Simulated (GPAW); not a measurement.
Consider AgO (I4_1/a).

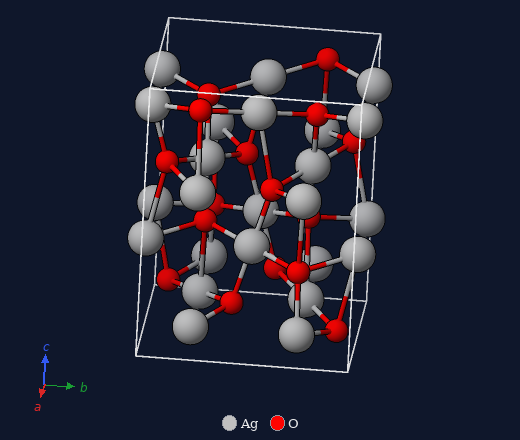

The structure (silver light grey, oxygen red). Some periodic images of atoms are drawn too.

```xyz
16
Lattice="-3.4165 3.4165 4.5610 3.4165 -3.4165 4.5610 3.4165 3.4165 -4.5610" Properties=species:S:1:pos:R:3 pbc="T T T"
Ag    1.7083    3.4165   -1.1402
Ag    3.4165    1.7083    1.1402
Ag    1.7083    0.0000    3.4207
Ag    0.0000    1.7083    5.7012
Ag    1.7083    3.4165    3.4207
Ag    0.0000    5.1248    1.1402
Ag   -1.7083    3.4165    3.4207
Ag    0.0000    1.7083    1.1402
O     1.6194    3.9618    1.4796
O     3.9618    1.7971    3.7601
O     1.7971   -0.5453    6.0406
O     2.8712   -1.7971    3.7601
O     5.2136   -0.5453    0.8009
O     2.8712    1.6194   -1.4796
O     1.6194    0.5453    0.8009
O     0.5453    1.7971    3.0814
```

Absorber: atom 1, with 2 O at 2.17 Å (linear, site symmetry -1). Method: GPAW, LDA, excited-electron core hole (neutral cell), 16-atom cell with 6.6 Å between holes, 4×4×4 k points, dipole transitions, Gaussian full width 2.4 eV up to 4 eV, rising linearly to 3.5 eV at 25 eV.

Q: What does the Ag L₃ edge look like?

Main maxima up to 30 eV above the zero (height): 2.0 eV (0.57), 17.6 eV (2.05) and 27.0 eV (1.49). At an L edge the dipole rule selects empty d (and weakly s) states on the absorber, and this run shows no strong white line at the onset. 

The Ag L₃ spectrum (energy from the lowest empty level; intensity scaled to a mean of 1 over the first 20 eV; polarised curves are means over the symmetry-equivalent atoms):

| E (eV) | isotropic | ε ⊥ c | ε ∥ c |
| --- | --- | --- | --- |
| -2.0 | 0.02 | 0.02 | 0.02 |
| -0.5 | 0.19 | 0.20 | 0.18 |
| 1.0 | 0.49 | 0.50 | 0.47 |
| 2.5 | 0.54 | 0.54 | 0.56 |
| 4.0 | 0.44 | 0.40 | 0.52 |
| 5.5 | 0.52 | 0.46 | 0.63 |
| 7.0 | 0.66 | 0.61 | 0.75 |
| 8.5 | 0.70 | 0.70 | 0.70 |
| 10.0 | 0.74 | 0.77 | 0.68 |
| 11.5 | 0.84 | 0.85 | 0.81 |
| 13.0 | 1.02 | 0.97 | 1.11 |
| 14.5 | 1.33 | 1.22 | 1.54 |
| 16.0 | 1.81 | 1.66 | 2.10 |
| 17.5 | 2.05 | 1.94 | 2.27 |
| 19.0 | 1.90 | 1.88 | 1.93 |
| 20.5 | 1.58 | 1.63 | 1.48 |
| 22.0 | 1.50 | 1.58 | 1.34 |
| 23.5 | 1.49 | 1.55 | 1.38 |
| 25.0 | 1.45 | 1.50 | 1.36 |
| 26.5 | 1.49 | 1.53 | 1.40 |
| 28.0 | 1.47 | 1.50 | 1.40 |
| 29.5 | 1.38 | 1.40 | 1.34 |
| 31.0 | 1.41 | 1.43 | 1.37 |

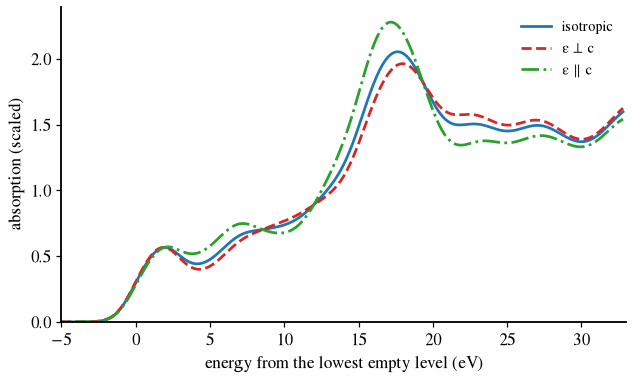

The Ag L₃ edge.

Only the L₃ part is meant: spin–orbit coupling of the core level isn't computed and the L₂ copy isn't added. The script folds with a Gaussian, whereas the core hole's own line is a Lorentzian, so the onset is too steep and the first peak too high. The unit cell's mesh shows no gap over 0.35 eV. That is right for a metallic compound; for a small-gap or correlated insulator it would be the fault of the functional or of the assumed magnetic order, and the hole would be screened too well. The crystal has 2 inequivalent Ag sites and not all are shown here, while a measurement adds them all. Lifetime broadening is put in by hand, and intensities beyond about 20 eV depend on it and on the partial waves. The structure is a published determination, not relaxed.

Wall times of the underlying runs (GPAW, LDA, AgO, 16 atoms, cutoff 500 eV), all on 4 MPI ranks of Arm Neoverse V2, shared host:

| run | k-mesh | spectrum's k-mesh | empty bands | core hole | wall time |
| --- | --- | --- | --- | --- | --- |
| SCF | 3×3×3 | – | – | – | 69 s |
| core-level spectrum | 4×4×4 | 4×4×4 | 129 | XCH | 8.3 min |

[Banner, clock and machine lines of the logs are left out without a mark of their own.]

[Logs are printed without paths, hosts, clocks, repeated set-up lines and the standing remarks that a program may print on its own settings, such as how far it seeks lower states.]

[Hosts, paths, dates, database ids (printed as entryN), source tags and the programs' standing remarks are cut or masked in the printed files.]

[Lists of maxima count a maximum above −3 eV only where it reaches 4 % of the highest in the window and stands out from its surroundings by 2 % of it (1.5 % where it reaches 55 %); shoulders and weaker maxima are passed over, and of the rest the first, up to two pre-edge ones and the few strongest are named.]
